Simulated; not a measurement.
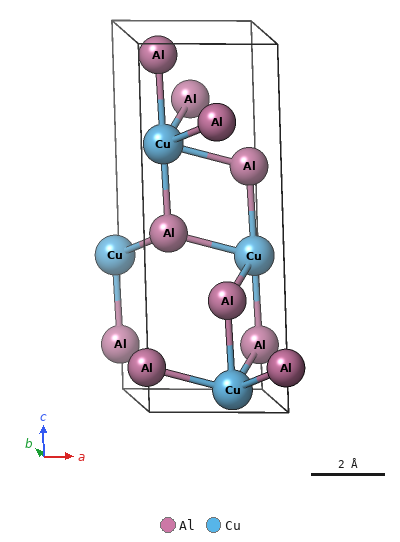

The structure (ball-and-stick view of the cell of the calculation, seen slightly off an axis).

## Run report: Al$_{2}$Cu, single-point calculation

- system: Al$_{2}$Cu (P1, 9 atoms in the cell)
- method: DFT, PBE, plane waves, PAW, PAW set soft_1, Ueff = 4 eV on Cu d, spin-polarised

The structure derives from a Materials Project entry. Figures and captions count atoms from 1; the log counts them from 0 in places.

## What the program printed
```
Al: projections on atomic orbitals take those of the free atom [Ne] 3s2 3p1, of charge +0.00 (hamiltonian.pseudopotentials.projection_atoms); the dataset's partial waves leave at most 3.3e-8 of an orbital's norm unspanned inside its sphere
Cu: projections on atomic orbitals take those of the free atom [Ne] 3s2 3p6 3d10 4s1, of charge +0.00 (hamiltonian.pseudopotentials.projection_atoms); the dataset's partial waves leave at most 2.0e-6 of an orbital's norm unspanned inside its sphere
Engine: dft, aarch64-unknown-linux-gnu
Pseudopotentials: kind: paw
Pseudopotential: Al, paw, valence charge 3, recommended cutoff 420 eV (normal), [file]
Pseudopotential: Cu, paw, valence charge 19, recommended cutoff 420 eV (normal), [file]
Functional definition: PBE
  parameter kappa = 0.804
  parameter beta = 0.06672455060314922
  exchange = pbe_x(kappa = kappa, mu = beta*pi^2/3)
  correlation = pbe_c(beta = beta)
Crystal: 9 atoms, lattice volume = 145.046 Å³
Basis set: ecut = 520 eV, 3935 PW (Γ), exchange–correlation on 64×64×160 points (8 copies of the dense FFT grid, shifted against one another)
Bands: 48, of which v1, the nominal top of the filled ones, is band 38 counted from 1 (37 counted from 0)
Symmetry: 1 space group operations
Space group: P1 (ITA 1), of the structure as read, at distance tolerance 5.3e-5 Å
Magnetic group: BNS 1.1 (UNI 1), of the structure as read, at distance tolerance 5.3e-5 Å
k-points: 243 of 484 (time reversal used)
Non-local potential: Al, projectors of the file, l = 0: 2, l = 1: 2, l = 2: 1
Non-local potential: Cu, projectors of the file, l = 0: 3, l = 1: 2, l = 2: 3, l = 3: 1
PAW form: soft (Blöchl's): semilocal exchange-correlation on the pseudo side does not see the compensation charge
PAW one-centre angular grid: Al, 110 points (default); XC on 64 Gauss nodes
PAW one-centre angular grid: Cu, 590 points (default); XC on 64 Gauss nodes
Initial density: superposition of atomic densities (chi_scale 0.1, normalization cell)
Starting moments: Σ|m| = 1.8 μB on 9 of 9 sites
Initial wavefunctions: pseudopotential atomic-orbital guess
Functional: x = pbe(κ = 0.804, μ = 0.2195149727645171), c = pbe(β = 0.06672455060314922)
SCF iter   1: F=—  HF=-23099.336759 eV  |F-HF|=—  |Δ(HF+E_count)|=         —  Δρ=1.00e-1 (↑1.00e-1 ↓7.74e-2)  dr2=3.10e1  dr2_m=2.23e-1  M=0.350 μB ∫|m|=0.350 μB  β_m=0.30  ethr=3.10e-3  ⟨swp⟩=9.1  Hψ=109230  notcnv=0
preconditioner: auto → Kerker (q_TF=auto, 2.444 Å⁻¹)  [metal: Δε(μ)=0.009 eV  Ē_g=7.197 eV  σ=0.150 eV  W_gap=0.03  n_scr=40 (ndim 8)  ℏωp=22.0 eV  f_vac=0.000  D(μ)=3.25/eV (n_scr^D=26)]
spin=Collinear: Kerker preconditioning applied to the charge; magnetization (m = ρ↑ − ρ↓) channel mixes plain (no charge-response kernel on spin).
SCF iter   2: F=—  HF=-23095.936422 eV  |F-HF|=—  |Δ(HF+E_count)|=    3.40e0  Δρ=2.35e-2 (↑1.58e-2 ↓2.35e-2)  dr2=1.72e0  dr2_m=1.55e-1  M=0.219 μB ∫|m|=0.219 μB  β_m=0.30  ethr=3.10e-3  ⟨swp⟩=3.1  Hψ=53845  notcnv=0  defer=1718
SCF iter   3: F=—  HF=-23095.146283 eV  |F-HF|=—  |Δ(HF+E_count)|=   7.90e-1  Δρ=2.17e-2 (↑2.17e-2 ↓1.29e-2)  dr2=1.59e0  dr2_m=8.04e-2  M=0.168 μB ∫|m|=0.168 μB  β_m=0.30  ethr=2.29e-3  ⟨swp⟩=2.1  Hψ=41327  notcnv=0  defer=1729
SCF iter   4: F=—  HF=-23094.739167 eV  |F-HF|=—  |Δ(HF+E_count)|=   4.07e-1  Δρ=1.16e-2 (↑3.76e-3 ↓1.16e-2)  dr2=1.63e-1  dr2_m=4.43e-2  M=0.118 μB ∫|m|=0.119 μB  β_m=0.30  ethr=2.11e-3  ⟨swp⟩=2.5  Hψ=37514  notcnv=0  defer=1735
SCF iter   5: F=—  HF=-23094.784331 eV  |F-HF|=—  |Δ(HF+E_count)|=   4.52e-2  Δρ=1.24e-2 (↑5.04e-3 ↓1.24e-2)  dr2=2.63e-1  dr2_m=2.38e-2  M=0.090 μB ∫|m|=0.091 μB  β_m=0.30  ethr=2.17e-4  ⟨swp⟩=2.8  Hψ=38938  notcnv=0  defer=1707
SCF iter   6: F=—  HF=-23094.783582 eV  |F-HF|=—  |Δ(HF+E_count)|=   7.49e-4  Δρ=7.48e-3 (↑2.23e-3 ↓7.48e-3)  dr2=9.66e-2  dr2_m=1.28e-2  M=0.069 μB ∫|m|=0.070 μB  β_m=0.30  ethr=2.17e-4  ⟨swp⟩=2.7  Hψ=34233  notcnv=0  defer=1707
Mixer restart at iter 6: flushing history
spin-set hold released at iteration 6 (site moments contracting): the magnetisation degrees of freedom join the quasi-Newton model from the next iteration; the mixer history was flushed
SCF iter   7: F=—  HF=-23094.769983 eV  |F-HF|=—  |Δ(HF+E_count)|=   1.36e-2  Δρ=2.68e-3 (↑2.14e-3 ↓2.68e-3)  dr2=7.17e-3  dr2_m=6.80e-3  M=0.053 μB ∫|m|=0.054 μB  β_m=0.36  ethr=1.29e-4  ⟨swp⟩=2.2  Hψ=28445  notcnv=0  defer=1707
SCF iter   8: F=—  HF=-23094.769131 eV  |F-HF|=—  |Δ(HF+E_count)|=   8.52e-4  Δρ=1.93e-3 (↑1.14e-3 ↓1.93e-3)  dr2=5.43e-3  dr2_m=2.54e-3  M=0.034 μB ∫|m|=0.035 μB  β_m=0.40  ethr=9.56e-6  ⟨swp⟩=2.5  Hψ=40418  notcnv=0  defer=1707
SCF iter   9: F=—  HF=-23094.770919 eV  |F-HF|=—  |Δ(HF+E_count)|=   1.79e-3  Δρ=1.28e-3 (↑1.28e-3 ↓5.30e-4)  dr2=1.63e-3  dr2_m=4.58e-4  M=0.017 μB ∫|m|=0.018 μB  β_m=0.43  ethr=7.23e-6  ⟨swp⟩=2.1  Hψ=31715  notcnv=0  defer=1707
SCF iter  10: F=—  HF=-23094.773013 eV  |F-HF|=—  |Δ(HF+E_count)|=   2.09e-3  Δρ=1.04e-3 (↑1.04e-3 ↓7.95e-4)  dr2=2.57e-3  dr2_m=1.98e-4  M=0.011 μB ∫|m|=0.012 μB  β_m=0.44  ethr=2.18e-6  ⟨swp⟩=2.0  Hψ=39508  notcnv=0  defer=1723
SCF iter  11: F=—  HF=-23094.772873 eV  |F-HF|=—  |Δ(HF+E_count)|=   1.40e-4  Δρ=2.00e-4 (↑1.21e-4 ↓2.00e-4)  dr2=1.25e-4  dr2_m=7.91e-6  M=0.002 μB ∫|m|=0.003 μB  β_m=0.72  ethr=2.18e-6  ⟨swp⟩=2.0  Hψ=42058  notcnv=0  defer=1732
SCF iter  12: F=—  HF=-23094.772958 eV  |F-HF|=—  |Δ(HF+E_count)|=   8.51e-5  Δρ=1.07e-4 (↑9.51e-5 ↓1.07e-4)  dr2=5.98e-5  dr2_m=1.51e-7  M=0.001 μB ∫|m|=0.001 μB  β_m=0.86  ethr=1.67e-7  ⟨swp⟩=2.0  Hψ=30307  notcnv=0  defer=1732
SCF iter  13: F=—  HF=-23094.773026 eV  |F-HF|=—  |Δ(HF+E_count)|=   6.74e-5  Δρ=4.28e-5 (↑3.12e-5 ↓4.28e-5)  dr2=9.74e-6  dr2_m=1.52e-7  M=-0.000 μB ∫|m|=0.000 μB  β_m=0.93  ethr=7.97e-8  ⟨swp⟩=2.0  Hψ=32635  notcnv=0  defer=1732
SCF iter  14: F=—  HF=-23094.773031 eV  |F-HF|=—  |Δ(HF+E_count)|=   5.65e-6  Δρ=5.24e-5 (↑5.19e-5 ↓5.24e-5)  dr2=1.08e-5  dr2_m=7.48e-9  M=-0.000 μB ∫|m|=0.000 μB  β_m=0.63  ethr=1.30e-8  ⟨swp⟩=2.0  Hψ=39291  notcnv=0  defer=1732
SCF iter  15: F=—  HF=-23094.773029 eV  |F-HF|=—  |Δ(HF+E_count)|=   2.18e-6  Δρ=5.54e-6 (↑5.47e-6 ↓5.54e-6)  dr2=2.43e-7  dr2_m=1.03e-8  M=-0.000 μB ∫|m|=0.000 μB  β_m=0.81  ethr=1.30e-8  ⟨swp⟩=2.0  Hψ=30453  notcnv=0  defer=1732
iter 16 did not close the SCF: its close was put off for a magnetic moment that had not settled (scf_convergence_deferred on its scf_iter line)
SCF iter  16: F=-23094.773029 eV  HF=-23094.773029 eV  |F-HF|=2.66e-8  |Δ(HF+E_count)|=   3.54e-8  Δρ=2.45e-6 (↑2.39e-6 ↓2.45e-6)  dr2=6.10e-8  dr2_m=1.93e-9  M=-0.000 μB ∫|m|=0.000 μB  β_m=0.91  ethr=1.33e-10  ⟨swp⟩=11.5  Hψ=94258  notcnv=0
SCF iter  17: F=-23094.773029 eV  HF=-23094.773029 eV  |F-HF|=9.49e-8  |Δ(HF+E_count)|=   2.22e-8  Δρ=5.32e-6 (↑5.32e-6 ↓5.04e-6)  dr2=9.43e-8  dr2_m=6.07e-11  M=-0.000 μB ∫|m|=0.000 μB  ethr=8.14e-11  ⟨swp⟩=2.0  Hψ=68621  notcnv=0
SCF 1 converged in 17 iterations: F = -23094.773029 eV  dr2 = 9.43e-8
  greatest PAW one-centre occupation: 0.999 electrons in one spin orbital (limit 2), on the Cu atom at site 6 (counted from 0), in its partial waves of l = 0
```

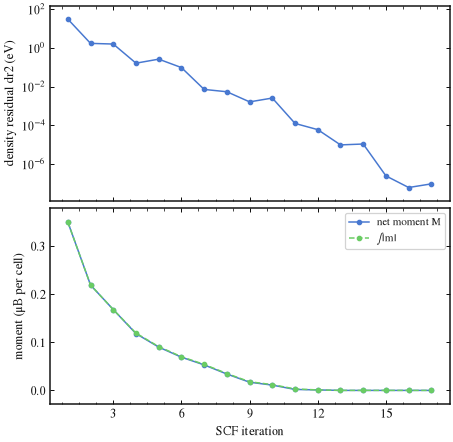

Convergence of the self-consistent field: density residual dr2 and magnetic moment against the SCF iteration. The residual falls almost steadily, with no more than small rises. The net moment goes from 0.3 to 0.0 μB per cell, and ∫|m| falls to zero.

```
WARN: the starting moments were not kept: the SCF closed with an absolute magnetisation of 1.5e-5 μB, where they sum to 1.8 μB in size (9 sites). That is at most 0.1 of that sum. Measured as dr2_m measures the in/out step, that magnetisation stands 1.0e-11 eV from none, at or under the dr2_threshold of 1.0e-7 eV: it is no larger than a step whose dr2_m would equal this threshold. The system may hold no moment; this SCF shows only that its start led to no more than that. To try another start: raise the starting moments (crystal.atoms[].spin, magnetization.per_species, magnetization.initial_magnetization, or on a non-collinear deck that types none of these the spinor_matrix: blocks that start its atoms; where the total moment is fixed, keep their sum and leave initial_magnetization as it is; typed ones take the place of any that the run laid by itself, positive ones on a crystal's lanthanoids without a Hubbard term where scf.initial_density.shell_occupations: [] is typed) or, if the notice of its spin-set hold's release reads "site moments contracting" or "site moments show no strong build", lengthen the hold (scf.mixing.spin_hold: { on: { confirm: 4 } }). Each may lead to a state that holds a moment. A second SCF, from the converged charge density, with the starting moments and any scf.initial_density.shell_occupations laid on it anew, would have followed, and was not run: the deck does not ask for one (magnetization.retry_lost_moments is false, the default). To let it run, set magnetization.retry_lost_moments: true and run the deck again, where that key's refused combinations let it; where memory then withholds it, that run's warning says so.
SCF converged after 17 iterations
Magnetization: -0.0000 μB (37.5000 up, 37.5000 down)
Absolute magnetization: 0.0000 μB (∫|ρ↑−ρ↓|, with the PAW one-centre terms)
Spin contamination: 0.0000 ħ² per cell (⟨S²⟩ above its minimum at these occupations)
Per-site moments (μB) at R_I (Å): [(-6.327541578289463e-8, 0.7437994808039043), (-1.6925982391360636e-7, 1.0329350570920137), (-5.741495151110782e-7, 1.0329350571838436), (-1.8853445707431682e-7, 0.7437994808039043), (-4.0272526559224293e-7, 1.0329350570920135), (-3.8141828859601846e-7, 1.0329350570687463), (6.279438144769642e-7, 0.8196335616380278), (2.1920654491978966e-7, 1.0329350570920135), (6.816798800903336e-8, 1.0329350570687463)]
Free energy (F): -23094.773029 eV
Harris-Foulkes:  -23094.773029 eV  (|F-HF|=9.49e-8)
Internal energy: -23094.741732 eV  (E = F + TS)
E sigma→0 (E₀):  -23094.757381 eV
Entropy (-TS):   -0.031297 eV (-3.477 meV/atom)
Fermi energy:    8.840099 eV
--- Per-component energies (eV) ---
  E_band       = -1525.370263
  E_kinetic    = 933.158253
  E_local      = -19230.255787  (includes V_loc(G=0)·N_el)
  E_nonlocal   = 2732.959719
  E_hartree    = 8397.151019
  E_xc         = -436.390094
  E_vxc        = -446.320794  (∫ρ·V_xc dr)
  E_hubbard    = 1.438221  (on-site DFT+U / exact-exchange correction)
  E_vhub       = -55.643765  (the Hubbard potential's part of the band-sum identity)
  E_paw        = -8266.207536  (= ΣΔE_a)
  E_vpaw       = -2253.623713  (= ΣTr[D̂ρ^β])
  E_aug_tail   = 0.001109  (compensation charges beyond the density's cutoff)
  E_ewald      = -7226.596637
  E_smearing   = -0.031297  (= −TS)
  E_closure    = 0.000000  (closes the sum)
  Σ components = -23094.773029   (vs F -23094.773029, Δ=0.00e0)
--- Forces (eV/Å), atoms counted from 1 ---
  atom   1  Al     5.42415909    11.44759607     7.99562917
  atom   2  Al     0.02519736     0.04235422     0.02365354
  atom   3  Al    -0.18875702     0.18872526     0.16924808
  atom   4  Al    -2.01073684   -14.57473245    -6.80069342
  atom   5  Al    -0.07298878     0.06053166     0.02174396
  atom   6  Al    -0.00936382    -0.08703544    -0.04850365
  atom   7  Cu    -3.15403506     2.93757707    -1.39830228
  atom   8  Cu    -0.02289266    -0.09238379    -0.06267820
  atom   9  Cu     0.00947207     0.07737156     0.09993804
  max |Σ_I F_I| component: 5.43e-5 eV/Å
--- Stress (GPa, compression-positive) ---
        8.206836       3.580454       8.280098
        3.580453      22.725443      10.265187
        8.280097      10.265186       8.844305
  P = ⅓ Tr σ = 13.2589 GPa (132.589 kbar)
--- Band table (eV; the first three rows and the last of 486) ---
  k-point 0 ↑: bands = ["-104.1851", "-104.1720", "-104.0331", "-61.6130", "-61.5585", "-61.5504", "-61.5449", "-61.5409", "-61.5378", "-61.5341", "-61.3440", "-61.2931", "-1.2424", "0.0673", "0.2216", "2.8728", "2.9855", "3.2082", "3.2522", "3.2800", "3.2889", "3.3300", "3.3461", "3.3732", "3.6002", "3.6238", "3.6671", "3.6850", "3.7234", "3.9135", "5.2965", "5.5325", "9.2782", "9.6980", "9.8401", "10.2550", "10.6611", "11.0031", "11.3608", "11.6517", "11.7820", "12.0003", "12.1817", "12.2487", "12.5339", "12.7026", "13.0474", "13.2436"]
  k-point 1 ↑: bands = ["-104.1851", "-104.1720", "-104.0331", "-61.6130", "-61.5585", "-61.5504", "-61.5449", "-61.5409", "-61.5378", "-61.5341", "-61.3440", "-61.2931", "-1.1527", "-0.4433", "0.8059", "2.6951", "3.0596", "3.1889", "3.2455", "3.2806", "3.3041", "3.3319", "3.3450", "3.3674", "3.5967", "3.6296", "3.6549", "3.6805", "3.7297", "3.9124", "4.4533", "6.7456", "9.2038", "9.6732", "9.8283", "10.0758", "10.2773", "10.9833", "11.0554", "11.4859", "11.8384", "12.0408", "12.1661", "12.3248", "12.4812", "12.7850", "13.0001", "13.4293"]
  k-point 2 ↑: bands = ["-104.1851", "-104.1720", "-104.0331", "-61.6130", "-61.5585", "-61.5504", "-61.5449", "-61.5409", "-61.5378", "-61.5341", "-61.3440", "-61.2931", "-0.9218", "-0.8416", "1.2029", "2.4688", "3.1160", "3.1579", "3.2381", "3.2900", "3.3048", "3.3375", "3.3445", "3.3618", "3.5920", "3.6337", "3.6437", "3.6709", "3.7358", "3.9110", "4.1226", "8.0680", "8.4962", "9.1500", "9.7066", "10.1904", "10.3781", "10.6112", "11.1949", "11.5093", "11.9169", "12.0455", "12.1196", "12.3199", "12.4596", "12.5793", "12.8458", "13.5148"]
  k-point 242 ↓: bands = ["-104.1851", "-104.1720", "-104.0331", "-61.6131", "-61.5586", "-61.5504", "-61.5450", "-61.5409", "-61.5378", "-61.5341", "-61.3440", "-61.2931", "0.6995", "1.3077", "2.2773", "2.3553", "2.7720", "2.9403", "3.1965", "3.2853", "3.3857", "3.4308", "3.5002", "3.6071", "3.6294", "3.6910", "3.7199", "3.7416", "3.8895", "4.0454", "4.3036", "4.8810", "5.1579", "5.7835", "6.8171", "7.2314", "7.5571", "8.9311", "9.2287", "9.8721", "10.7732", "11.1661", "11.5948", "12.2017", "12.4185", "14.2911", "14.7198", "15.3655"]
Occupation matrices written to [file]
```

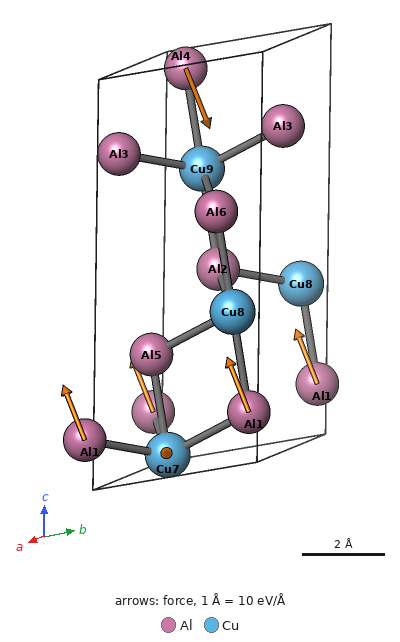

Forces on the atoms as orange arrows (ball-and-stick view of the cell of the calculation, seen at an oblique angle; atoms are numbered from 1 in the order of the input); the smallest are left out. The largest act on Al4 (16.21 eV/Å); Al1 (14.98 eV/Å). The geometry is not a stationary point of this energy.

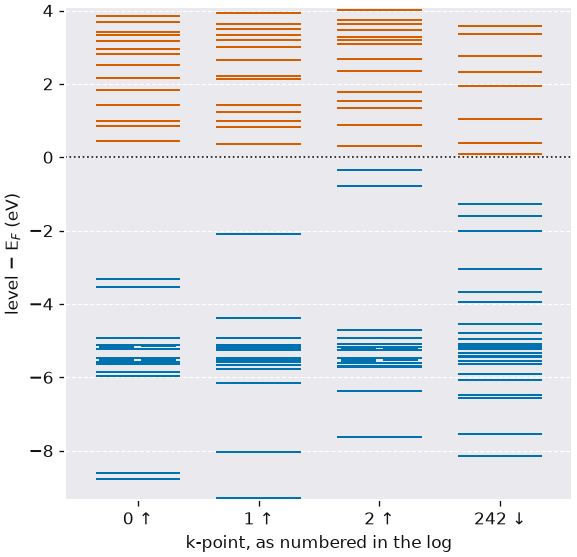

Kohn–Sham levels near the Fermi level (dotted) at the few k-points that the log prints; levels within 0.02 eV of each other stand side by side. The system is metallic on the full mesh.

This output came from the following input.

## Input file
```yaml
crystal:
  lattice:
    - [-2.0446004811, 2.0446004811, -2.8914013871]
    - [-2.0446004811, -2.0446004811, 2.8914013871]
    - [-1.3630669874, 7.4968684309, 6.7466032367]
  atoms:
    - { symbol: Al, position: [-0.0208333333, -0.0625, 0.125], spin: 0.2 }
    - { symbol: Al, position: [0.2569444444, 0.4375, 0.4583333333], spin: 0.2 }
    - { symbol: Al, position: [0.5347222222, -0.0625, 0.7916666667], spin: 0.2 }
    - { symbol: Al, position: [0.1736111111, 0.1875, 0.9583333333], spin: 0.2 }
    - { symbol: Al, position: [0.6180555556, 0.1875, 0.2916666667], spin: 0.2 }
    - { symbol: Al, position: [-0.1041666667, -0.3125, 0.625], spin: 0.2 }
    - { symbol: Cu, position: [0.6597222222, 0.3125, 0.0416666667], spin: 0.2 }
    - { symbol: Cu, position: [-0.0625, -0.1875, 0.375], spin: 0.2 }
    - { symbol: Cu, position: [0.2152777778, 0.3125, 0.7083333333], spin: 0.2 }
basis:
  ecutwfc: 520.0
kpoints:
  mp_grid: { grid: [11, 11, 4] }
hamiltonian:
  xc: pbe
  pseudopotentials: { kind: paw, paw: { folder: soft_1 } }
  hubbard: { sites: [{ species: Cu, l: d, u_eff: 4.0 }], double_counting: fll }
scf:
  occupations: { method: gaussian, width: 0.15 }
output:
  forces: true
  eigenvalues: true
  stress: true
magnetization:
  spin_polarized: true
```

Run as:
```bash
dft run input.yaml --threads 4 --pin off --max-ram 8192MiB --backend cpu --events-out ev --progress --plain --runs-dir out
```

## Results in brief

| quantity | value |
| --- | --- |
| outcome | converged |
| space group (tolerance 0.01 Å) | P1 (1) |
| electrons treated | 75 |
| free energy | −23094.7730 eV |
| Fermi energy | 8.840 eV |
| gap on the k-point mesh | none (metallic) |
| net moment of the cell | 0.00 μB |
| integrated absolute moment | 0.00 μB |
| pressure | 13.26 GPa |
| largest force (length of the vector) | 16.208 eV/Å |
| hardware | 4 threads of Arm Neoverse N1, 98 GiB of memory available, shared host |
| wall time | 6 min (CPU time 24 min) |
| peak memory | 3.6 GiB |

## Remarks

Settings chosen away from the usual ones: hamiltonian.hubbard set to {"sites": [{"species": "Cu", "l": "d", "u_eff": 4.0}], "double_counting": "fll"}; magnetization set to {"spin_polarized": true}. Warnings of the run: some starting moments were not kept.
